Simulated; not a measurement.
# Lattice dynamics of Ru (P6_3/mmc, 2 atoms in the cell), part 2 of 2

How does Ru (P6_3/mmc, 2 atoms in the cell) vibrate, and is this structure a minimum?

DFT PBEsol, scalar-relativistic, plane waves, PAW; PAW set soft_1.

So far. Step 3 (Relaxing to small forces for the phonons): The forces vanish by symmetry and the pressure is -0.001 GPa, within the tolerances set. The cell now holds 13.32 Å³/atom. The relaxed cell has a = 2.691, c = 4.248 Å (conventional setting).

## (4) Modes at Γ

The zone centre comes first: it holds the modes that light can see, as far as symmetry allows. No field response is asked, since the mesh shows no gap.

File input.yaml:

```yaml
crystal:
  lattice:
    - [2.6911927673, 0.0, 0.0]
    - [-1.3455963837, 2.330641303, 0.0]
    - [0.0, 0.0, 4.2476574495]
  atoms:
    - { symbol: Ru, position: [0.3333333333, 0.6666666667, 0.25] }
    - { symbol: Ru, position: [0.6666666667, 0.3333333333, 0.75] }
kpoints:
  mp_grid: { grid: [21, 21, 12] }
hamiltonian:
  xc: pbesol
  pseudopotentials: { kind: paw, paw: { folder: soft_1 }, xc_functional: pbe }
scf:
  occupations: { method: methfessel_paxton, width: 0.2 }
output:
  eigenvalues: true
phonons:
  method: dfpt
```

Started as:

```sh
$ dft run input.yaml --threads 4 --pin off --max-ram 15360MiB --backend cpu --events-out ev --progress --plain --runs-dir out
```

Numbers of over 12 decimals in the logs are rounded to 6 here.

Log:

```text
zone centre: on kpoints.mp_grid the ground state, and the responses unless they are solved on pairs of k-points, stand on 847 of the mesh's 5292 k-points, reduced under 4 symmetry operations, with k and −k counted as one. Each operation leaves every solved displacement unchanged or reverses it
[...]
Crystal: 2 atoms, lattice volume = 26.642 Å³
Basis set: ecut = 420 eV, 537 PW (Γ), exchange–correlation on 36×36×60 points (8 copies of the dense FFT grid, shifted against one another)
Bands: 20, of which v1, the nominal top of the filled ones, is band 16 counted from 1 (15 counted from 0)
Symmetry: 24 space group operations
k-points: 847 of 5292 (irreducible under 4 space group operations, time reversal used)
[...]
SCF iter   1: F=—  HF=-11634.559313 eV  |F-HF|=—  |Δ(HF+E_count)|=         —  Δρ=1.31e-1  dr2=4.35e0  ethr=3.10e-3  ⟨swp⟩=5.1  Hψ=147738  notcnv=0  defer=77
automatic band count: the SCF goes on with 24 bands, as 20 were too few: they end inside the smearing window of the response
[...]
SCF iter   2: F=—  HF=-11633.558309 eV  |F-HF|=—  |Δ(HF+E_count)|=    1.00e0  S|Δr|=    0.00e0  Δρ=7.48e-2  dr2=1.41e0  ethr=3.10e-3  ⟨swp⟩=2.8  Hψ=39944  notcnv=0  defer=2315
[...]
SCF iter   8: F=-11633.094392 eV  HF=-11633.094392 eV  |F-HF|=0.00e0  |Δ(HF+E_count)|=  5.82e-11  S|Δr|=    0.00e0  Δρ=1.78e-7  dr2=6.18e-12  ethr=1.00e-12  ⟨swp⟩=9.0  Hψ=118463  notcnv=0
SCF 1 converged in 8 iterations: F = -11633.094392 eV  dr2 = 6.18e-12
[...]
DFPT response loops at Γ: preconditioner auto → Kerker (q_TF=auto, 2.813 Å⁻¹) (partly filled bands, converged f_vac=0.000); β = 1.00, the filter's whole step (`scf.mixing.beta` (0.50) is not read by the response loops under this deck's `scf.mixing.preconditioner`; to damp them name `kerker` or `kerker_dos`, under which they read `scf.mixing.beta`, and type it under 1.00, their step now; both keys bind the ground state too); Broyden in place of MSR1
SCF converged after 8 iterations
[...]
Free energy (F): -11633.094392 eV
[...]
Internal energy: -11633.092733 eV  (E = F + TS)
E sigma→0 (E₀):  -11633.093977 eV
Entropy (-TS):   -0.001659 eV (-0.829 meV/atom)
Fermi energy:    23.739074 eV
[...]
--- Band table (eV; the first three rows and the last of 847) ---
  k-point 0: bands = [... 12 lower, 21.2493, 21.7525, 21.7525, 22.2743, 22.2743, 24.9556, 24.9556, 25.0085, ... 4 higher]
  k-point 1: bands = [... 12 lower, 21.2080, 21.7030, 21.7030, 22.3917, 22.3917, 24.7384, 24.9626, 24.9626, ... 4 higher]
  k-point 2: bands = [... 12 lower, 21.0937, 21.5688, 21.5688, 22.6869, 22.6869, 24.0429, 24.9669, 24.9669, ... 4 higher]
  k-point 846: bands = [... 12 lower, 20.8978, 20.8978, 22.2390, 22.2390, 25.4827, 25.4827, 28.3405, 28.3405, ... 4 higher]
--- Phonons (Γ-DFPT): 2 representative perturbations + reference, on 847 of 5292 k-points (Σ response iterations 6) ---
  k mesh reduced under 4 symmetry operations, with k and −k counted as one. Each operation leaves every solved displacement unchanged or reverses it
  ASR residual: 1.823e-4 → 0.000e0 eV/Å²; symmetrization residual: 9.123e-10 eV/Å²
  ASR residual per site (eV/Å²): 1.82e-4 1.82e-4
  Γ frequencies (cm⁻¹): 0.00 0.00 0.00 206.75 206.75 268.78
  non-analytic LO–TO correction: not included (Born effective charges unavailable; polar crystals: no LO–TO splitting at Γ)
```

Run time: 34 s. Hardware: 4 threads of Arm Neoverse V2, shared host; peak memory 1.5 GiB; 2.1 min of CPU time.

Numbers from this step:

| Property | Result |
| --- | --- |
| sum-rule residual before enforcement | 1.82e-4 eV/Å² |
| point group | 6/mmm |
| highest optical mode at the zone centre (no LO-TO term) | 268.8 cm⁻¹ |
| lowest optical zone-centre mode | 206.8 cm⁻¹ |

Patterns of degenerate modes are one choice out of their space. Modes at Γ:

| mode | frequency (cm⁻¹) | symmetry |
| --- | --- | --- |
| 1 | 0.0 | acoustic |
| 2 | 0.0 | acoustic |
| 3 | 0.0 | acoustic |
| 4 | 206.8 | E2g |
| 5 | 206.8 | E2g |
| 6 | 268.8 | B1g |

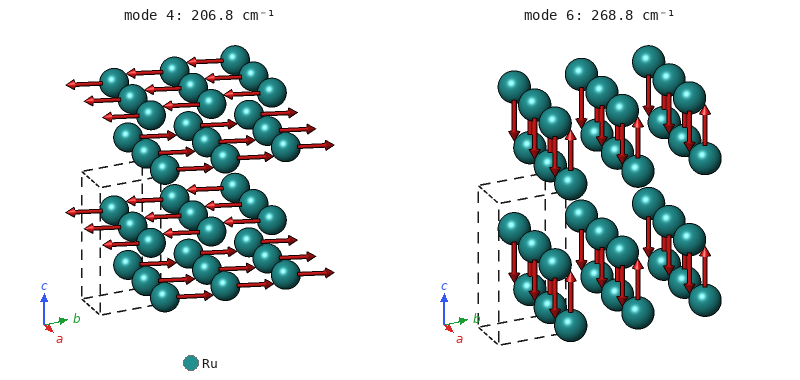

Displacement patterns of modes 4 and 6 at Γ; arrows are exaggerated. 3×3×2 cells are drawn.

Before it was imposed, the acoustic sum rule was missed by 1.8e-4 eV/Å². Small misses are needed for a sound result but don't prove that mesh and cutoff are converged. The lowest optical mode is real, 207 cm⁻¹.

## (5) The dispersion

Stability and thermal properties need the whole zone. Linear response on a 3×3×4 q mesh gives force constants as far as a supercell of that size would.

Edit input.yaml of step 4 so:

```diff
@@ -19 +19,9 @@
   method: dfpt
+  qmesh: [3, 3, 4]
+  temperatures: { t_max: 1000, t_step: 50 }
+  qpath:
+    path:
+      - [[0.0, 0.0, 0.0], [0.5, 0.0, 0.0], [0.33333333, 0.33333333, 0.0], [0.0, 0.0, 0.0], [0.0, 0.0, 0.5], [0.5, 0.0, 0.5], [0.33333333, 0.33333333, 0.5], [0.0, 0.0, 0.5]]
+      - [[0.5, 0.0, 0.5], [0.5, 0.0, 0.0]]
+      - [[0.33333333, 0.33333333, 0.5], [0.33333333, 0.33333333, 0.0]]
+    npoints: 10
```

Log:

```text
[...]
Crystal: 2 atoms, lattice volume = 26.642 Å³
Basis set: ecut = 420 eV, 537 PW (Γ), exchange–correlation on 36×36×60 points (8 copies of the dense FFT grid, shifted against one another)
Bands: 20, of which v1, the nominal top of the filled ones, is band 16 counted from 1 (15 counted from 0)
Symmetry: 24 space group operations
k-points: 336 of 5292
[...]
SCF iter   1: F=—  HF=-11634.559300 eV  |F-HF|=—  |Δ(HF+E_count)|=         —  Δρ=1.31e-1  dr2=4.35e0  ethr=3.10e-3  ⟨swp⟩=5.1  Hψ=58693  notcnv=0  defer=36
[...]
SCF iter   8: F=-11633.094392 eV  HF=-11633.094392 eV  |F-HF|=0.00e0  |Δ(HF+E_count)|=  5.82e-11  S|Δr|=    0.00e0  Δρ=1.76e-7  dr2=6.02e-12  ethr=1.00e-12  ⟨swp⟩=8.9  Hψ=46872  notcnv=0
SCF 1 converged in 8 iterations: F = -11633.094392 eV  dr2 = 6.02e-12
[...]
NSCF: frozen V_eff on 336 k-points
[...]
DFPT response loops at q = (0, 0, 0) (fractional): preconditioner auto → Kerker (q_TF=auto, 2.813 Å⁻¹) (partly filled bands, converged f_vac=0.000); β = 1.00, the filter's whole step (`scf.mixing.beta` (0.50) is not read by the response loops under this deck's `scf.mixing.preconditioner`; to damp them name `kerker` or `kerker_dos`, under which they read `scf.mixing.beta`, and type it under 1.00, their step now; both keys bind the ground state too); Broyden in place of MSR1
[...]
SCF converged after 8 iterations
[...]
Free energy (F): -11633.094392 eV
[...]
Internal energy: -11633.092733 eV  (E = F + TS)
E sigma→0 (E₀):  -11633.093977 eV
Entropy (-TS):   -0.001659 eV (-0.829 meV/atom)
Fermi energy:    23.739074 eV
[...]
--- Band table (eV; the first three rows and the last of 336) ---
  k-point 0: bands = [... 12 lower, 21.2493, 21.7525, 21.7525, 22.2743, 22.2743, 24.9556, 24.9556, 25.0085, ... 4 higher]
  k-point 1: bands = [... 12 lower, 21.2080, 21.7030, 21.7030, 22.3917, 22.3917, 24.7384, 24.9626, 24.9626, ... 4 higher]
  k-point 2: bands = [... 12 lower, 21.0937, 21.5688, 21.5688, 22.6869, 22.6869, 24.0429, 24.9669, 24.9669, ... 4 higher]
  k-point 335: bands = [... 12 lower, 20.9272, 20.9272, 22.5023, 22.5023, 24.9933, 24.9933, 32.2929, 32.2929, ... 4 higher]
--- Phonons (Γ-DFPT): 2 representative perturbations + reference (Σ response iterations 6) ---
  ASR residual: 1.784e-4 → 0.000e0 eV/Å²; symmetrization residual: 9.125e-10 eV/Å²
  ASR residual per site (eV/Å²): 1.78e-4 1.78e-4
  Γ frequencies (cm⁻¹): 0.00 0.00 0.00 206.75 206.75 268.78
--- Phonons (arbitrary-q DFPT): 9 irreducible q on the 3×3×4 mesh ---
  q = [0.0000, 0.0000, 0.0000] (star 1, of the zone-centre solve; hermiticity 6.79e-11, symmetrization 3.40e-11): -0.00 0.00 0.00 206.75 206.75 268.78
  q = [0.0000, 0.0000, 0.2500] (star 2, 2 solved perturbations in 2028 linear systems a pass and spin channel, the states on 1452 of 5292 k-point pairs; hermiticity 3.18e-9, symmetrization 1.59e-9): 73.51 73.51 137.76 186.58 186.58 242.17
[...]
q = [0.0000, 0.3333, 0.0000] (star 6, 3 solved perturbations on 1617 of 5292 k-point pairs; hermiticity 3.67e-7, symmetrization 3.86e-10): 141.56 157.72 209.55 226.71 227.00 243.43
[...]
sum rule: each row above includes the acoustic sum rule's correction from the zone centre's row sums; it moved no ω² by more than (0.69 cm⁻¹)²
  mesh force constants: q→R imaginary residual 0.00e0; ASR residual 1.784e-4 → 0.000e0 eV/Å²; symmetrization residual 2.132e-14 eV/Å²
  interpolated dispersion: 93 rows × 6 modes
  density of states and harmonic sums: on the 27×27×16 q-mesh, interpolated from the force constants of a 3×3×4 supercell (no non-analytic term)
  largest difference from the sums on the solved wave vectors: F 1.59e-2 eV, S 2.30e-5 and C_V 7.16e-6 eV/K
  zero-point energy: 0.075971 eV/cell   skipped modes (ω ≤ 0): 3   left out of the sums: 4.29e-5 of the cell's modes: C_V's classical limit lies that fraction below 3 k_B per atom; for a crystal, a wire or a layer, F and S can be off by more, and a phonons.interpolated_qmesh denser along its periods is the remedy for the sampling
```

It took 6.8 min on 4 threads; peak memory 3.9 GiB.

This step gave:

- sum-rule residual before enforcement: 1.78e-4 eV/Å²
- lowest frequency on the path: 0 cm⁻¹
- highest frequency on the path or at a solved wavevector: 280.1 cm⁻¹
- mean frequency: 204.3 cm⁻¹
- Debye temperature (second moment): 389 K
- logarithmic mean frequency: 198.3 cm⁻¹
- lowest mode on the q mesh (acoustic modes at Γ apart): 73.51 cm⁻¹
- zero-point energy per atom: 37.99 meV
- heat capacity at 300 K: 22.97 J/(mol atoms K)
- vibrational entropy at 300 K: 27.22 J/(mol atoms K)

Frequencies (cm⁻¹) solved at each irreducible wavevector; negative means imaginary. Frequencies by wavevector, by row:

| q in reciprocal lattice units | star | mode 1 | mode 2 | mode 3 | mode 4 | mode 5 | mode 6 |
| --- | --- | --- | --- | --- | --- | --- | --- |
| 0 0 0 | 1 | 0 | 0 | 0 | 206.8 | 206.8 | 268.8 |
| 0 0 0.25 | 2 | 73.5 | 73.5 | 137.8 | 186.6 | 186.6 | 242.2 |
| 0 0 -0.5 | 1 | 141.2 | 141.2 | 141.2 | 141.2 | 221 | 221 |
| 0 0.3333 0 | 6 | 141.6 | 157.7 | 209.6 | 226.7 | 227 | 243.4 |
| 0 0.3333 0.25 | 12 | 152.2 | 159.3 | 208 | 220.2 | 248.8 | 266.8 |
| 0 0.3333 -0.5 | 6 | 170.6 | 170.6 | 193.4 | 193.4 | 268.8 | 268.8 |
| 0.3333 0.3333 0 | 2 | 185.3 | 185.3 | 211.4 | 211.4 | 216.2 | 270.1 |
| 0.3333 0.3333 0.25 | 4 | 187.7 | 187.7 | 225 | 235.1 | 235.1 | 256.7 |
| 0.3333 0.3333 -0.5 | 2 | 180.7 | 180.7 | 240.9 | 240.9 | 245.2 | 245.2 |

Interpolated from a 3×3×4 q mesh, rough between the solved points. Phonon branches along the path, in cm⁻¹:

| point | branch 1 | branch 2 | branch 3 | branch 4 | branch 5 | branch 6 |
| --- | --- | --- | --- | --- | --- | --- |
| Γ | 0 | 0 | 0 | 207 | 207 | 269 |
| M | 158 | 184 | 185 | 230 | 252 | 258 |
| K | 185 | 185 | 211 | 211 | 216 | 270 |
| Γ | 0 | 0 | 0 | 207 | 207 | 269 |
| A | 141 | 141 | 141 | 141 | 221 | 221 |
| L | 182 | 182 | 202 | 202 | 279 | 279 |
| H | 181 | 181 | 241 | 241 | 245 | 245 |
| A | 141 | 141 | 141 | 141 | 221 | 221 |
| jump to L | 182 | 182 | 202 | 202 | 279 | 279 |
| M | 158 | 184 | 185 | 230 | 252 | 258 |
| jump to H | 181 | 181 | 241 | 241 | 245 | 245 |
| K | 185 | 185 | 211 | 211 | 216 | 270 |

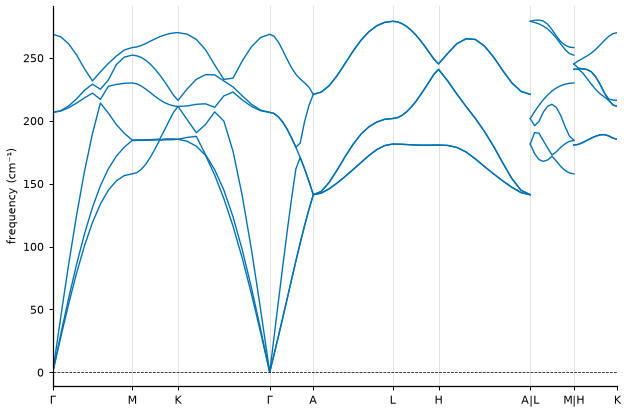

Phonon branches along the path.

The phonon density of states has structure finer than the step of the table below, so its rows give means over 20 cm⁻¹, whole bins alone (the curve runs from 2.5 to 282 cm⁻¹). Peaks (cm⁻¹: height): 177.5: 0.0504, 207.5: 0.0649, 262.5: 0.0615.

Tetrahedra on a 27×27×16 mesh, mean over bins of 5 cm-1. Interpolated from a 3×3×4 q mesh, rough between the solved points. Table of phonon density of states by wavenumber; means over each step:

| wavenumber (cm⁻¹) | phonon density of states (1/cm⁻¹/cell) |
| --- | --- |
| 20 | 1.3e-4 |
| 40 | 5.7e-4 |
| 60 | 0.00133 |
| 80 | 0.00256 |
| 100 | 0.00455 |
| 120 | 0.00806 |
| 140 | 0.0151 |
| 160 | 0.0325 |
| 180 | 0.0475 |
| 200 | 0.0476 |
| 220 | 0.0487 |
| 240 | 0.0298 |
| 260 | 0.0499 |

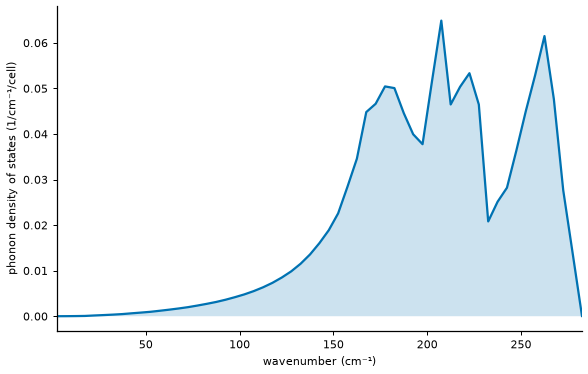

Phonon density of states against wavenumber.

Second derivatives of the energy by pair, one row for each kind of neighbour of each atom listed. Each entry sums the pair over the periodic images of the supercell that the q mesh stands for, and in a polar crystal it holds the long-range dipole part too. Force constants by pair, by row:

| atom | neighbour | distance (Å) | third of the trace (eV/Å²) | along the pair's line (eV/Å²) |
| --- | --- | --- | --- | --- |
| Ru1 | itself | 0 | 16.26 | – |
| Ru1 | Ru | 2.632 | -1.277 | -3.422 |
| Ru1 | Ru | 2.691 | -0.9004 | -2.457 |
| Ru1 | Ru | 3.764 | -0.0935 | -0.8529 |
| Ru1 | Ru | 4.248 | -0.3896 | -1.094 |
| Ru1 | Ru | 4.627 | -0.1624 | -0.3103 |
| Ru1 | Ru | 4.661 | -0.3875 | -0.6464 |
| Ru1 | Ru | 5.028 | 0.0072 | -0.0424 |
| Ru1 | Ru | 6.306 | 0.0206 | 0.0049 |
| Ru2 | itself | 0 | 16.26 | – |
| Ru2 | Ru | 2.632 | -1.277 | -3.422 |
| Ru2 | Ru | 2.691 | -0.9004 | -2.457 |
| Ru2 | Ru | 3.764 | -0.0935 | -0.8529 |
| Ru2 | Ru | 4.248 | -0.3896 | -1.094 |
| Ru2 | Ru | 4.627 | -0.1624 | -0.3103 |
| Ru2 | Ru | 4.661 | -0.3875 | -0.6464 |
| Ru2 | Ru | 5.028 | 0.0072 | -0.0424 |
| Ru2 | Ru | 6.306 | 0.0206 | 0.0049 |

Harmonic thermodynamic functions per atom, from the density of states. Interpolated from a 3×3×4 q mesh, rough between the solved points. Thermodynamic functions, by row:

| T (K) | F_vib (meV/atom) | S (J/mol-atom/K) | C_V (J/mol-atom/K) |
| --- | --- | --- | --- |
| 0 | 37.99 | 0 | 0 |
| 50 | 37.88 | 0.961 | 3.27 |
| 100 | 36.13 | 6.31 | 12.85 |
| 200 | 23.13 | 18.3 | 20.79 |
| 300 | -0.69 | 27.22 | 22.97 |
| 400 | -32.53 | 33.95 | 23.8 |
| 500 | -70.6 | 39.31 | 24.2 |
| 600 | -113.7 | 43.75 | 24.43 |
| 700 | -161.1 | 47.52 | 24.56 |
| 800 | -212.1 | 50.81 | 24.65 |
| 900 | -266.2 | 53.72 | 24.71 |
| 1000 | -323.3 | 56.32 | 24.75 |

Harmonic mean-square displacement, third of the trace. Interpolated from a 3×3×4 q mesh, rough between the solved points. Mean square displacements, by row:

| T (K) | Ru1 U_eq (Å²) | Ru2 U_eq (Å²) |
| --- | --- | --- |
| 0 | 8.80e-4 | 8.80e-4 |
| 100 | 0.00108 | 0.00108 |
| 300 | 0.00232 | 0.00232 |
| 600 | 0.00444 | 0.00444 |

Symmetry leaves 9 wavevectors to solve. The lowest mode among them, the acoustic zeros apart, lies at q = (0, 0, 0.25) and is real, 73.5 cm⁻¹.

## (6) Outcome

* space group after relaxation (within 0.01 Å): P6_3/mmc
* volume per atom: 13.3 Å³
* electronic character: no gap on this mesh
* highest optical mode at the zone centre (no LO-TO term): 269 cm⁻¹
* lowest optical zone-centre mode: 207 cm⁻¹
* lowest mode on the q mesh (acoustic modes at Γ apart): 73.5 cm⁻¹
* highest frequency on the path or at a solved wavevector: 280 cm⁻¹
* zero-point energy per atom: 38.0 meV
* heat capacity at 300 K: 23.0 J/(mol atoms K)
* vibrational entropy at 300 K: 27.2 J/(mol atoms K)
* Debye temperature (second moment): 389 K
* imaginary modes on the 3×3×4 q mesh: none

What this shows: The structure is a minimum as far as tested: no mode is imaginary at the 9 irreducible wavevectors of the 3×3×4 mesh, and the softest away from the acoustic zeros lies at 74 cm⁻¹. The optical modes at Γ span 207 to 269 cm⁻¹. The q mesh stands for a supercell only 8.1 Å across, so branches between the solved wavevectors are rough. With no gap, or one that is small against the smearing, the frequencies hang on the k mesh and the smearing, most of all near Kohn anomalies. The PAW files were made for PBE and serve the other functionals too. These are harmonic frequencies at zero temperature: anharmonic shifts, linewidths and thermal expansion are left out.

[Logs are printed without paths, hosts, clocks, repeated set-up lines and the standing remarks that a program may print on its own settings, such as how far it seeks lower states.]

[Hosts, paths, dates, database ids (printed as entryN), source tags and the programs' standing remarks are cut or masked in the printed files.]
